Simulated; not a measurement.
# C2H5BGaN: single points with varied inputs

Aim: run C2H5BGaN under a spread of inputs, and see what each costs and gives.

Computed with an electronic-structure code, Gaussian basis. Level: the settings change from run to run.

### Step 1. The molecule

The geometry comes from an earlier relaxation with PBE0-D4 in a triple-zeta def2 set; it is a stationary point, not always the lowest conformer.

10 atoms, charge 0, spin multiplicity 1.

Atoms are counted from 1 here; the program's logs count them from 0.

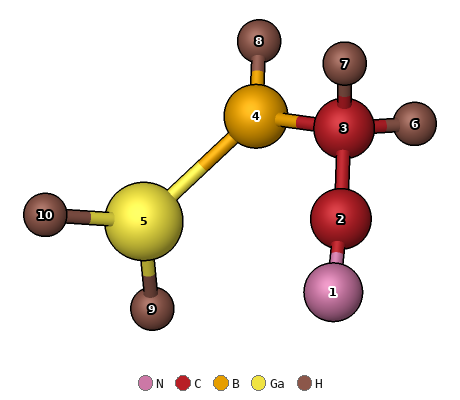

The geometry (nitrogen pink, carbon red, boron amber, gallium yellow, hydrogen brown); atoms are numbered from 1 in the order of the file.

### Step 2. B3LYP5/x2c-TZVPPall

This run has the search for lower states set to full.

Contents of in.yaml:

```yaml
crystal:
  periodic: [false, false, false]
  atoms:
    - {symbol: N, position_ang: [0.692397, -0.033522, 2.493125]}
    - {symbol: C, position_ang: [0.590222, -0.600589, 1.496948]}
    - {symbol: C, position_ang: [0.424448, -1.228679, 0.201947]}
    - {symbol: B, position_ang: [-0.168285, -0.283331, -0.914124]}
    - {symbol: Ga, position_ang: [-0.665015, 1.706654, -0.557018]}
    - {symbol: H, position_ang: [-0.220474, -2.113032, 0.293363]}
    - {symbol: H, position_ang: [1.387770, -1.622385, -0.149768]}
    - {symbol: H, position_ang: [-0.306696, -0.809320, -1.983715]}
    - {symbol: H, position_ang: [-2.110118, 2.121232, -0.097755]}
    - {symbol: H, position_ang: [0.375761, 2.862973, -0.783001]}
basis:
  gaussian: {orbitals: x2c-TZVPPall}
hamiltonian: {xc: {name: B3LYP5}}
scf: {lower_state_search: full}
output: {forces: true}
```

Started as:

```bash
$ dft run in.yaml --threads 4 --pin off --events-out ev --progress --plain --max-ram 10444MiB
```

The program printed, cut to the lines that bear on the results:

```text
Functional definition: B3LYP5
  name "B3LYP5"
  cite "Stephens, Devlin, Chabalowski & Frisch, J. Phys. Chem. 98, 11623 (1994) doi:10.1021/j100096a001"
  cite "Becke, Phys. Rev. A 38, 3098 (1988) doi:10.1103/PhysRevA.38.3098"
  cite "Lee, Yang & Parr, Phys. Rev. B 37, 785 (1988) doi:10.1103/PhysRevB.37.785"
  cite "Vosko, Wilk & Nusair, Can. J. Phys. 58, 1200 (1980) doi:10.1139/p80-159"
[...]
1380 factors; their error is unknown
[...]
mean field -57214.39435443 eV, -2102.5902112161 hartree, gradient 5.4e-5 eV, S^2 0.000000; 0 other end points of the search recorded, 0 dependent functions left out
[...]
reference -57214.39463877 eV, -2102.5902216654 hartree; 30, 30 occupied and 212, 212 virtual orbitals, 1380 factors
Total energy: -57214.39463877 eV, -2102.5902216654 hartree
Relativity: scalar
Atom 0 at     0.692397    -0.033522     2.493125 Å, force     0.010928     0.018387     0.060557 eV/Å
Atom 1 at     0.590222    -0.600589     1.496948 Å, force     0.039853     0.020127     0.167500 eV/Å
Atom 2 at     0.424448    -1.228679     0.201947 Å, force     0.009608    -0.120942    -0.105702 eV/Å
Atom 3 at    -0.168285    -0.283331    -0.914124 Å, force    -0.049643    -0.006567    -0.176605 eV/Å
Atom 4 at    -0.665015     1.706654    -0.557018 Å, force    -0.029259     0.067193    -0.036838 eV/Å
Atom 5 at    -0.220474    -2.113032     0.293363 Å, force     0.025148     0.021828    -0.007145 eV/Å
Atom 6 at     1.387770    -1.622385    -0.149768 Å, force    -0.032683     0.002860     0.009289 eV/Å
Atom 7 at    -0.306696    -0.809320    -1.983715 Å, force     0.004621     0.080443     0.100937 eV/Å
Atom 8 at    -2.110118     2.121232    -0.097755 Å, force     0.113969    -0.011309    -0.034515 eV/Å
Atom 9 at     0.375761     2.862973    -0.783001 Å, force    -0.092541    -0.072020     0.022522 eV/Å
Dipole moment:    -0.040651    -0.502915    -0.700584 e Å
```

Wall time 1.6 s (4 threads of AMD EPYC 9R45, shared host); peak memory 0.7 GiB.

Largest force 0.184 eV/Å, dipole 4.15 D.

### Step 3. CAM-B3LYP/6-31G

Set apart from the defaults: unrestricted orbitals, density fitting with def2-universal-jkfit, the search for lower states set to off.

in.yaml, as its differences from that of step 2:

```diff
@@ -14,5 +14,5 @@
 basis:
-  gaussian: {orbitals: x2c-TZVPPall}
-hamiltonian: {xc: {name: B3LYP5}}
-scf: {lower_state_search: full}
-output: {forces: true}
+  gaussian: {orbitals: 6-31G, fitting: {mean_field: def2-universal-jkfit}}
+magnetization: {spin_polarized: true, initial_magnetization: 0}
+hamiltonian: {xc: {name: CAM-B3LYP}}
+scf: {lower_state_search: off}
```

The command is unchanged.

The program printed, cut to the lines that bear on the results:

```text
Functional definition: CAM-B3LYP
  name "CAM-B3LYP"
  cite "Yanai, Tew & Handy, Chem. Phys. Lett. 393, 51 (2004) doi:10.1016/j.cplett.2004.06.011"
  cite "Iikura, Tsuneda, Yanai & Hirao, J. Chem. Phys. 115, 3540 (2001) doi:10.1063/1.1383587"
  cite "Becke, Phys. Rev. A 38, 3098 (1988) doi:10.1103/PhysRevA.38.3098"
  cite "Lee, Yang & Parr, Phys. Rev. B 37, 785 (1988) doi:10.1103/PhysRevB.37.785"
  cite "Vosko, Wilk & Nusair, Can. J. Phys. 58, 1200 (1980) doi:10.1139/p80-159"
[...]
  # Exact exchange under (alpha + beta erf(omega r))/r, Becke's under what is left of 1/r.
[...]
658 factors; integrals over basis functions are off by at most 8.2e-2 eV
658 factors; integrals over basis functions are off by at most 9.5e-7 eV
[...]
mean field -56687.95391030 eV, -2083.2438817284 hartree, gradient 3.3e-6 eV, S^2 0.000000; 0 other end points of the search recorded, 0 dependent functions left out
reference -56687.95404610 eV, -2083.2438867188 hartree; 30, 30 occupied and 45, 45 virtual orbitals, 658 factors
Total energy: -56687.95404610 eV, -2083.2438867188 hartree
Checks for a lower state left out: stability, starts, cluster_reference, orbital_swaps, neighbouring_geometries, increment
```

Run time: 0.35 s. Hardware: 4 threads of AMD EPYC 9R45, shared host.

⟨S²⟩ 0.000.

### Step 4. RPBE/def2-SVPD

Options: the search for lower states set to light.

in.yaml, as its differences from that of step 3:

```diff
@@ -14,5 +14,5 @@
 basis:
-  gaussian: {orbitals: 6-31G, fitting: {mean_field: def2-universal-jkfit}}
-magnetization: {spin_polarized: true, initial_magnetization: 0}
-hamiltonian: {xc: {name: CAM-B3LYP}}
-scf: {lower_state_search: off}
+  gaussian: {orbitals: def2-SVPD}
+hamiltonian: {xc: {name: RPBE}}
+scf: {lower_state_search: light}
+output: {forces: true}
```

Launched as before.

The program printed, cut to the lines that bear on the results:

```text
Functional definition: RPBE
  name "RPBE"
  cite "Hammer, Hansen & Nørskov, Phys. Rev. B 59, 7413 (1999) doi:10.1103/PhysRevB.59.7413"
  cite "Perdew, Burke & Ernzerhof, Phys. Rev. Lett. 77, 3865 (1996) doi:10.1103/PhysRevLett.77.3865"
[...]
1407 factors; their error is unknown
[...]
mean field -56686.50069731 eV, -2083.1904771358 hartree, gradient 5.7e-5 eV, S^2 0.000000; 0 other end points of the search recorded, 0 dependent functions left out
[...]
reference -56686.50075417 eV, -2083.1904792253 hartree; 30, 30 occupied and 128, 128 virtual orbitals, 1407 factors
Total energy: -56686.50075417 eV, -2083.1904792253 hartree
Atom 0 at     0.692397    -0.033522     2.493125 Å, force     0.261066     1.426071     2.520762 eV/Å
Atom 1 at     0.590222    -0.600589     1.496948 Å, force    -0.149801    -1.196651    -1.862741 eV/Å
Atom 2 at     0.424448    -1.228679     0.201947 Å, force    -0.051658     0.144335    -0.030947 eV/Å
Atom 3 at    -0.168285    -0.283331    -0.914124 Å, force    -0.074538     0.243170     0.002425 eV/Å
Atom 4 at    -0.665015     1.706654    -0.557018 Å, force     0.000794    -0.055198    -0.059882 eV/Å
Atom 5 at    -0.220474    -2.113032     0.293363 Å, force    -0.294277    -0.445563     0.006710 eV/Å
Atom 6 at     1.387770    -1.622385    -0.149768 Å, force     0.443943    -0.220465    -0.196454 eV/Å
Atom 7 at    -0.306696    -0.809320    -1.983715 Å, force    -0.064686    -0.172137    -0.422892 eV/Å
Atom 8 at    -2.110118     2.121232    -0.097755 Å, force    -0.196122     0.089860     0.065771 eV/Å
Atom 9 at     0.375761     2.862973    -0.783001 Å, force     0.125279     0.186578    -0.022752 eV/Å
Dipole moment:    -0.039290    -0.477098    -0.667764 e Å
```

Wall time 0.65 s (4 threads of AMD EPYC 9R45, shared host).

Largest force 2.908 eV/Å, dipole 3.95 D.

### Step 5. wB97X/def2-SVPD

Options: relativity set to scalar, high accuracy.

in.yaml, as its differences from that of step 4:

```diff
@@ -15,4 +15,4 @@
   gaussian: {orbitals: def2-SVPD}
-hamiltonian: {xc: {name: RPBE}}
-scf: {lower_state_search: light}
+hamiltonian: {xc: {name: wB97X}, pseudopotentials: {relativity: scalar}}
+accuracy: high
 output: {forces: true}
```

Launched as before.

The program printed, cut to the lines that bear on the results:

```text
Functional definition: wB97X
  name "wB97X"
  cite "Chai & Head-Gordon, J. Chem. Phys. 128, 084106 (2008) doi:10.1063/1.2834918"
  cite "Becke, J. Chem. Phys. 107, 8554 (1997) doi:10.1063/1.475007"
[...]
  # The coefficients of nought are those of the uniform gas.
[...]
      + exact_x_lr(omega)
[...]
      + integral(e_c_pw_opposite_spin*poly(b97_u_opposite, 1, cos1, cos2, cos3, cos4))
3181 factors; integrals over basis functions are off by at most 4.6e-9 eV
610 factors; integrals over basis functions are off by at most 2.0e-9 eV
[...]
mean field -57099.62007511 eV, -2098.3723342475 hartree, gradient 5.0e-8 eV, S^2 0.000000; 0 other end points of the search recorded, 0 dependent functions left out
[...]
reference -57099.62006997 eV, -2098.3723340587 hartree; 30, 30 occupied and 128, 128 virtual orbitals, 3181 factors
Total energy: -57099.62006997 eV, -2098.3723340587 hartree
Relativity: scalar
Atom 0 at     0.692397    -0.033522     2.493125 Å, force     0.048615     0.288445     0.494528 eV/Å
Atom 1 at     0.590222    -0.600589     1.496948 Å, force     0.011109    -0.115601    -0.086587 eV/Å
Atom 2 at     0.424448    -1.228679     0.201947 Å, force    -0.024476    -0.083257    -0.187975 eV/Å
Atom 3 at    -0.168285    -0.283331    -0.914124 Å, force    -0.051079     0.221957     0.066038 eV/Å
Atom 4 at    -0.665015     1.706654    -0.557018 Å, force    -0.048241     0.167046     0.001535 eV/Å
Atom 5 at    -0.220474    -2.113032     0.293363 Å, force    -0.116876    -0.143674     0.018054 eV/Å
Atom 6 at     1.387770    -1.622385    -0.149768 Å, force     0.165744    -0.057836    -0.059255 eV/Å
Atom 7 at    -0.306696    -0.809320    -1.983715 Å, force    -0.038201    -0.079687    -0.227196 eV/Å
Atom 8 at    -2.110118     2.121232    -0.097755 Å, force     0.181347    -0.053053    -0.052262 eV/Å
Atom 9 at     0.375761     2.862973    -0.783001 Å, force    -0.127942    -0.144340     0.033120 eV/Å
Dipole moment:    -0.037585    -0.521947    -0.710216 e Å
```

Run time: 7.5 s. Hardware: 4 threads of AMD EPYC 9R45, shared host; peak memory 1.2 GiB.

Largest force 0.575 eV/Å, dipole 4.24 D.

### Step 6. CAM-B3LYP/aug-pcseg-2

Set apart from the defaults: D4 dispersion.

in.yaml, as its differences from that of step 5:

```diff
@@ -14,5 +14,3 @@
 basis:
-  gaussian: {orbitals: def2-SVPD}
-hamiltonian: {xc: {name: wB97X}, pseudopotentials: {relativity: scalar}}
-accuracy: high
-output: {forces: true}
+  gaussian: {orbitals: aug-pcseg-2}
+hamiltonian: {xc: {name: CAM-B3LYP}, dispersion: d4}
```

Launched as before.

The program printed, cut to the lines that bear on the results:

```text
Functional definition: CAM-B3LYP
  name "CAM-B3LYP"
  cite "Yanai, Tew & Handy, Chem. Phys. Lett. 393, 51 (2004) doi:10.1016/j.cplett.2004.06.011"
  cite "Iikura, Tsuneda, Yanai & Hirao, J. Chem. Phys. 115, 3540 (2001) doi:10.1063/1.1383587"
  cite "Becke, Phys. Rev. A 38, 3098 (1988) doi:10.1103/PhysRevA.38.3098"
  cite "Lee, Yang & Parr, Phys. Rev. B 37, 785 (1988) doi:10.1103/PhysRevB.37.785"
  cite "Vosko, Wilk & Nusair, Can. J. Phys. 58, 1200 (1980) doi:10.1139/p80-159"
[...]
  # Exact exchange under (alpha + beta erf(omega r))/r, Becke's under what is left of 1/r.
[...]
1554 factors; their error is unknown
729 factors; integrals over basis functions are off by at most 3.4e-5 eV
[...]
mean field -56701.69362994 eV, -2083.7488071118 hartree, gradient 5.8e-5 eV, S^2 0.000000; 0 other end points of the search recorded, 0 dependent functions left out
reference -56701.69379763 eV, -2083.7488132744 hartree; 30, 30 occupied and 328, 328 virtual orbitals, 1554 factors
Total energy: -56701.88264289 eV, -2083.7557532099 hartree
```

Run time: 3 s. Hardware: 4 threads of AMD EPYC 9R45, shared host; peak memory 1.4 GiB.

[end of part 1 of 2]
